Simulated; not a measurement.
# How much light RbScS₂ reflects

RbScS₂ (space group R3̄m, No. 166), a = 3.830 Å and c = 22.656 Å. The run used PBE, from independent transitions between the bands, on a mesh of 10 × 10 × 10 k-points, with Gaussian lines of 0.25 eV full width. The curve follows from the dielectric function for the field across the optic axis.

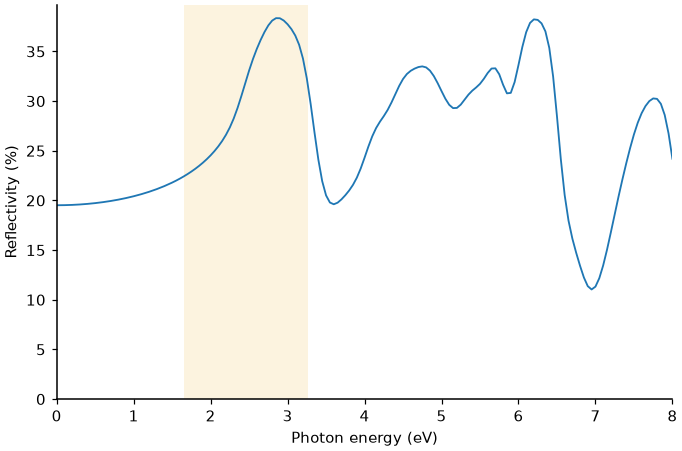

At normal incidence a surface in air reflects 24.5 % of light of 2.0 eV. Visible light is shaded.

Small bumps, above all near the onset, can be left over from the k-mesh. Excitons are missing, so measured absorption is stronger near its onset. Local fields are left out too. The smallest gap of all, 1.77 eV on the mesh, is indirect; the weak absorption that sets in there needs phonons and is missing here. PBE as a rule gives too small gaps, so direct absorption probably starts at a higher energy in the real crystal.

Values given without a source come from calculations.

Measured cost: 34 s on 4 threads of Arm Neoverse V2, shared host (SCF and optical response, PBE, RbScS2, 4 atoms, k-mesh 7×7×7, cutoff 420 eV, dense mesh 10×10×10).
